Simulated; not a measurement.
# SiC+ (doublet): one geometry, many settings at distance Si1–C2 = 2.203 Å

What do other methods and options give for SiC+ (doublet) at this geometry, and how long do they take?

The runs use an electronic-structure code, Gaussian basis; the settings change from run to run.

22 further runs of the same task are left out: 2 for a known fault of the program, 15 that didn't finish, 5 set aside as unsound or not needed.

### Step 1. What is computed

The geometry derives from a PBE0/def2-TZVP stationary point (not a proven minimum). One bond is set to the value named and the two fragments are kept rigid.

2 atoms, charge 1, spin multiplicity 2.

Atoms are counted from 1 here; the program's logs count them from 0.

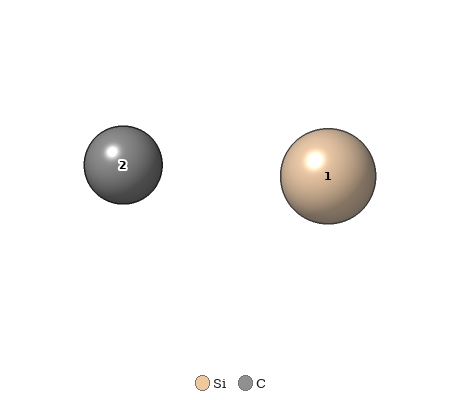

The structure; silicon light orange, carbon grey; atoms are numbered from 1 in the order of the file.

### Step 2. CCSDT on ROHF/cc-pVDZ

in.yaml

```yaml
crystal:
  periodic: [false, false, false]
  atoms:
    - {symbol: Si, position_ang: [0.000000, 0.000000, 0.000000]}
    - {symbol: C, position_ang: [0.000000, 0.000000, 2.203000]}
basis:
  gaussian: {orbitals: cc-pVDZ}
total_charge: 1
magnetization: {spin_polarized: false, initial_magnetization: 1}
correlation: {method: ccsdt, electrons: outside_noble_gas}
output: {forces: true}
```

On the command line:

```sh
$ dft run in.yaml --threads 1 --pin off --events-out ev --progress --plain --max-ram 2393MiB
```

Log (excerpt; [...] marks lines left out):

```text
Functional definition: HF
  name "HF"
  cite "Fock, Z. Phys. 61, 126 (1930) doi:10.1007/BF01340294"
  parent pbe
[...]
577 factors; integrals over basis functions are off by at most 1.5e-7 eV
[...]
mean field -8878.03350892 eV, -326.2617137054 hartree, gradient 2.4e-6 eV, S^2 0.750000; 15 other end points of the search recorded, 0 dependent functions left out
[...]
determinant -8878.03350892 eV, -326.2617137054 hartree, with singles and doubles -8882.79486149 eV, -326.4366901853 hartree
determinant -8876.85679387 eV, -326.2184702251 hartree, with singles and doubles -8882.29682020 eV, -326.4183875053 hartree
determinant -8875.70751716 eV, -326.1762350849 hartree, with singles and doubles -8881.64409191 eV, -326.3944001830 hartree
determinant -8875.54820318 eV, -326.1703804043 hartree, with singles and doubles -8881.19984706 eV, -326.3780744861 hartree
determinant -8875.35833231 eV, -326.1634027784 hartree, with singles and doubles -8881.39397801 eV, -326.3852086669 hartree
determinant -8874.70951691 eV, -326.1395592523 hartree, with singles and doubles -8879.95285745 eV, -326.3322484629 hartree
determinant -8878.03350892 eV, -326.2617137054 hartree, with singles and doubles -8882.79507111 eV, -326.4366978887 hartree
determinant -8876.85679387 eV, -326.2184702251 hartree, with singles and doubles -8882.30218036 eV, -326.4185844877 hartree
unrestricted determinant -8878.74479097 eV, -326.2878528387 hartree, S^2 1.7657
6 core orbitals not correlated: weight in the atoms' cores, before any rotation towards them, 1.000 or more for the frozen orbitals, at most 0.000 for the correlated occupied ones
reference -8878.03350892 eV, -326.2617137054 hartree; 4, 3 occupied and 22, 23 virtual orbitals, 577 factors
second order -3.45794208 eV of doubles, -0.05600034 eV of singles
cycle   1  -4.25774013 eV  change   -7.4e-1 eV  update   1.0e-1
[...]
cycle  32  -5.00697889 eV  change   -4.6e-7 eV  update   3.1e-7
[...]
Total energy: -8883.04048780 eV, -326.4457167857 hartree
Atom 0 at     0.000000     0.000000     0.000000 Å, force     0.000000    -0.000000     1.135931 eV/Å
Atom 1 at     0.000000     0.000000     2.203000 Å, force     0.000000     0.000000    -1.135931 eV/Å
Dipole moment:    -0.000000     0.000000    -0.330619 e Å
```

Wall time 26 s (1 thread of AMD EPYC 7R43, shared host).

From the report: correlation -5.0070 eV; T1 0.054; largest double amplitude 0.12.

### Step 3. MRCISD+Q(relaxed)(3,6)/cc-pVDZ

in.yaml, as its differences from that of step 2:

```diff
@@ -9,3 +9,3 @@
 magnetization: {spin_polarized: false, initial_magnetization: 1}
-correlation: {method: ccsdt, electrons: outside_noble_gas}
-output: {forces: true}
+correlation: {method: fic_mrcisd_q_relaxed, electrons: outside_noble_gas, active_space: {window: {electrons: 3, orbitals: 6}}}
+scf: {lower_state_search: off}
```

Same command.

Log (excerpt; [...] marks lines left out):

```text
Functional definition: HF
  name "HF"
  cite "Fock, Z. Phys. 61, 126 (1930) doi:10.1007/BF01340294"
  parent pbe
[...]
318 factors; integrals over basis functions are off by at most 1.2e-3 eV
[...]
mean field -8878.03350133 eV, -326.2617134266 hartree, gradient 2.4e-6 eV, S^2 0.750000; 0 other end points of the search recorded, 0 dependent functions left out
reference -8878.03350133 eV, -326.2617134266 hartree; 10, 9 occupied and 22, 23 virtual orbitals, 318 factors
state -8879.21319325 eV, -326.3050663050 hartree
contracted CI cycle   1: correlation 0.00000000 eV, 0.0000000000 hartree, residual 1.24e1 eV
contracted CI cycle   2: correlation -3.12470834 eV, -0.1148309135 hartree, residual 3.59e0 eV
contracted CI cycle   3: correlation -3.43176160 eV, -0.1261149128 hartree, residual 1.70e0 eV
contracted CI cycle   4: correlation -3.49931102 eV, -0.1285973082 hartree, residual 8.91e-1 eV
[...]
contracted CI cycle  10: correlation -3.52515328 eV, -0.1295469937 hartree, residual 5.53e-2 eV
contracted CI cycle  11: correlation -3.52524974 eV, -0.1295505383 hartree, residual 3.72e-2 eV
contracted CI cycle  12: correlation -3.52529557 eV, -0.1295522225 hartree, residual 2.41e-2 eV
contracted CI cycle  13: correlation -3.52531324 eV, -0.1295528722 hartree, residual 1.44e-2 eV
contracted CI cycle  14: correlation -3.52531844 eV, -0.1295530632 hartree, residual 7.41e-3 eV
contracted CI cycle  15: correlation -3.52531978 eV, -0.1295531122 hartree, residual 3.57e-3 eV
contracted CI cycle  16: correlation -3.52532009 eV, -0.1295531239 hartree, residual 1.76e-3 eV
contracted CI cycle  17: correlation -3.52532017 eV, -0.1295531268 hartree, residual 9.45e-4 eV
state -8879.21319325 eV, -326.3050663050 hartree; corrected -8883.11755054 eV, -326.4485487890 hartree
Total energy: -8883.11755054 eV, -326.4485487890 hartree
Checks for a lower state left out: stability, starts, cluster_reference, orbital_swaps, neighbouring_geometries, increment
```

Wall time 1.8 s (1 thread of AMD EPYC 7R43, shared host).

From the report: 28 determinants; active occupations 1.93, 0.98, 0.06, 0.02, 0.01, 0.00.

### Step 4. BCCD(T) on ROHF/cc-pVDZ

in.yaml

```yaml
crystal:
  periodic: [false, false, false]
  atoms:
    - {symbol: Si, position_ang: [0.000000, 0.000000, 0.000000]}
    - {symbol: C, position_ang: [0.000000, 0.000000, 2.203000]}
basis:
  gaussian: {orbitals: cc-pVDZ}
total_charge: 1
magnetization: {spin_polarized: false, initial_magnetization: 1}
correlation: {method: bccd_t, electrons: outside_noble_gas}
accuracy: high
```

Launched as before.

Log (excerpt; [...] marks lines left out):

```text
Functional definition: HF
  name "HF"
  cite "Fock, Z. Phys. 61, 126 (1930) doi:10.1007/BF01340294"
  parent pbe
[...]
609 factors; integrals over basis functions are off by at most 3.9e-9 eV
[...]
mean field -8878.03350893 eV, -326.2617137060 hartree, gradient 1.4e-8 eV, S^2 0.750000; 15 other end points of the search recorded, 0 dependent functions left out
[...]
determinant -8878.03350893 eV, -326.2617137060 hartree, with singles and doubles -8882.79486091 eV, -326.4366901639 hartree
determinant -8876.85679390 eV, -326.2184702261 hartree, with singles and doubles -8882.29682226 eV, -326.4183875809 hartree
determinant -8875.70751718 eV, -326.1762350856 hartree, with singles and doubles -8881.64409439 eV, -326.3944002743 hartree
determinant -8875.54820320 eV, -326.1703804050 hartree, with singles and doubles -8881.19985105 eV, -326.3780746327 hartree
[...]
determinant -8874.70951691 eV, -326.1395592522 hartree, with singles and doubles -8879.95284739 eV, -326.3322480934 hartree
determinant -8878.03350893 eV, -326.2617137060 hartree, with singles and doubles -8882.79507106 eV, -326.4366978868 hartree
determinant -8876.85679390 eV, -326.2184702261 hartree, with singles and doubles -8882.30218020 eV, -326.4185844816 hartree
[...]
unrestricted determinant -8878.74479099 eV, -326.2878528396 hartree, S^2 1.7657
6 core orbitals not correlated: weight in the atoms' cores, before any rotation towards them, 1.000 or more for the frozen orbitals, at most 0.000 for the correlated occupied ones
reference -8878.03350893 eV, -326.2617137060 hartree; 4, 3 occupied and 22, 23 virtual orbitals, 609 factors
second order -3.45794209 eV of doubles, -0.05600034 eV of singles
cycle   1  -4.75095790 eV  change    1.1e-2 eV  update   2.1e-2
[...]
cycle  31  -4.73907095 eV  change   4.1e-10 eV  update  7.1e-10
perturbative correction -0.20261026 eV, -0.0074457896 hartree
Total energy: -8882.97519013 eV, -326.4433171406 hartree
```

It took 6 s on 1 thread of AMD EPYC 7R43, shared host.

From the report: correlation -4.9417 eV; largest double amplitude 0.11.

### Step 5. BCCD on ROHF/6-31G

in.yaml

```yaml
crystal:
  periodic: [false, false, false]
  atoms:
    - {symbol: Si, position_ang: [0.000000, 0.000000, 0.000000]}
    - {symbol: C, position_ang: [0.000000, 0.000000, 2.203000]}
basis:
  gaussian: {orbitals: 6-31G}
total_charge: 1
magnetization: {spin_polarized: false, initial_magnetization: 1}
correlation: {method: bccd, electrons: outside_noble_gas}
```

Same command.

Log (excerpt; [...] marks lines left out):

```text
Functional definition: HF
  name "HF"
  cite "Fock, Z. Phys. 61, 126 (1930) doi:10.1007/BF01340294"
  parent pbe
[...]
267 factors; integrals over basis functions are off by at most 1.3e-4 eV
[...]
mean field -8876.82018625 eV, -326.2171249199 hartree, gradient 1.2e-6 eV, S^2 0.750000; 16 other end points of the search recorded, 0 dependent functions left out
[...]
determinant -8876.82018625 eV, -326.2171249199 hartree, with singles and doubles -8880.00609740 eV, -326.3342049950 hartree
determinant -8875.72406199 eV, -326.1768430962 hartree, with singles and doubles -8879.80964030 eV, -326.3269853298 hartree
determinant -8875.72406199 eV, -326.1768430962 hartree, with singles and doubles -8879.80963993 eV, -326.3269853163 hartree
determinant -8874.72647135 eV, -326.1401823164 hartree, with singles and doubles -8879.22245183 eV, -326.3054065515 hartree
[...]
determinant -8875.72406199 eV, -326.1768430962 hartree, with singles and doubles -8879.81035183 eV, -326.3270114782 hartree
determinant -8875.72406199 eV, -326.1768430962 hartree, with singles and doubles -8879.81034317 eV, -326.3270111600 hartree
unrestricted determinant -8877.65090437 eV, -326.2476532475 hartree, S^2 1.7812
6 core orbitals not correlated: weight in the atoms' cores, before any rotation towards them, 1.000 or more for the frozen orbitals, at most 0.000 for the correlated occupied ones
reference -8876.82018625 eV, -326.2171249199 hartree; 4, 3 occupied and 12, 13 virtual orbitals, 267 factors
second order -2.09131847 eV of doubles, -0.00875170 eV of singles
cycle   1  -3.17634702 eV  change    9.8e-3 eV  update   2.6e-2
[...]
cycle  14  -3.15663207 eV  change   -3.6e-6 eV  update   6.9e-6
WARN: the results are in doubt because among natural orbitals full CI differs from the method by -0.096 eV
Total energy: -8879.97681832 eV, -326.3331290088 hartree
In doubt: among natural orbitals full CI differs from the method by -0.096 eV
```

It took 2.7 s on 1 thread of AMD EPYC 7R43, shared host.

From the report: correlation -3.1566 eV; largest double amplitude 0.11. The program marks this result as in doubt; its last lines say why.

### Step 6. BCCD on UHF/cc-pVDZ

in.yaml

```yaml
crystal:
  periodic: [false, false, false]
  atoms:
    - {symbol: Si, position_ang: [0.000000, 0.000000, 0.000000]}
    - {symbol: C, position_ang: [0.000000, 0.000000, 2.203000]}
basis:
  gaussian: {orbitals: cc-pVDZ}
total_charge: 1
magnetization: {spin_polarized: true, initial_magnetization: 1}
correlation: {method: bccd, electrons: outside_noble_gas}
scf: {lower_state_search: light}
output: {forces: true}
```

Same command.

Log (excerpt; [...] marks lines left out):

```text
Functional definition: HF
  name "HF"
  cite "Fock, Z. Phys. 61, 126 (1930) doi:10.1007/BF01340294"
  parent pbe
[...]
318 factors; integrals over basis functions are off by at most 1.2e-3 eV
[...]
mean field -8878.74476977 eV, -326.2878520598 hartree, gradient 3.4e-6 eV, S^2 1.765682; 32 other end points of the search recorded, 0 dependent functions left out
determinant -8878.74476977 eV, -326.2878520598 hartree, with singles and doubles -8882.94287622 eV, -326.4421296263 hartree
determinant -8878.73556869 eV, -326.2875139262 hartree, with singles and doubles -8882.78002505 eV, -326.4361449560 hartree
determinant -8878.70694085 eV, -326.2864618725 hartree, with singles and doubles -8882.85525064 eV, -326.4389094456 hartree
determinant -8878.47499147 eV, -326.2779378902 hartree, with singles and doubles -8882.33232588 eV, -326.4196923152 hartree
[...]
determinant -8878.14781393 eV, -326.2659143373 hartree, with singles and doubles -8882.80128280 eV, -326.4369261641 hartree
6 core orbitals not correlated: weight in the atoms' cores, before any rotation towards them, 1.000 or more for the frozen orbitals, at most 0.000 for the correlated occupied ones
reference -8878.74476977 eV, -326.2878520598 hartree; 4, 3 occupied and 22, 23 virtual orbitals, 318 factors
second order -2.90873380 eV of doubles, -0.00000000 eV of singles
cycle   1  -4.21772348 eV  change   -2.4e-3 eV  update   3.2e-2
[...]
cycle  35  -4.19536001 eV  change    6.0e-8 eV  update   1.3e-7
WARN: the results are in doubt because among natural orbitals full CI differs from the method by +0.201 eV
[...]
Total energy: -8882.94012978 eV, -326.4420286965 hartree
Atom 0 at     0.000000     0.000000     0.000000 Å, force    -0.000001    -0.000000     2.497888 eV/Å
Atom 1 at     0.000000     0.000000     2.203000 Å, force     0.000001    -0.000000    -2.497888 eV/Å
Dipole moment:     0.006564     0.000000    -0.407816 e Å
In doubt: among natural orbitals full CI differs from the method by +0.201 eV
```

Run time: 9 s. Hardware: 1 thread of AMD EPYC 7R43, shared host.

From the report: ⟨S²⟩ of the determinant 1.766 (pure doublet: 0.75); correlation -4.1954 eV; largest double amplitude 0.09. The determinant is far from a pure spin state, so its energy mixes those of several spin states (harmless only where they are near-degenerate, as at dissociation). The program marks this result as in doubt; its last lines say why.

### Step 7. All runs side by side

Where basis and cores are those of an earlier FCI/cc-pVDZ run (-8883.0615 eV), and the state is the same kind, the miss against it is given. † marks a result that the program doubts.

```
                         level         correlated  functions  energy (eV)  from FCI (meV)   time
         CCSDT on ROHF/cc-pVDZ  outside noble gas         32   -8883.0405            21.0   26 s
MRCISD+Q(relaxed)(3,6)/cc-pVDZ  outside noble gas         32   -8883.1176           -56.1  1.8 s
       BCCD(T) on ROHF/cc-pVDZ  outside noble gas         32   -8882.9752            86.3    6 s
          BCCD on ROHF/6-31G †  outside noble gas         22   -8879.9768                  2.7 s
         BCCD on UHF/cc-pVDZ †  outside noble gas         32   -8882.9401           121.3    9 s
```

### Step 8. What came out

| quantity | value |
| --- | --- |
| runs | 5 |
| quickest | MRCISD+Q(relaxed)(3,6)/cc-pVDZ, 1.8 s |
| slowest | CCSDT on ROHF/cc-pVDZ, 26 s |

**Reading.** Total energies in different bases, with other cores or another treatment of relativity can't be set against each other. CCSDT on ROHF/cc-pVDZ took 14 times as long as MRCISD+Q(relaxed)(3,6)/cc-pVDZ; the jobs differ in more than the method. Among the correlated runs with a miss given, it spans -56 to +121 meV.
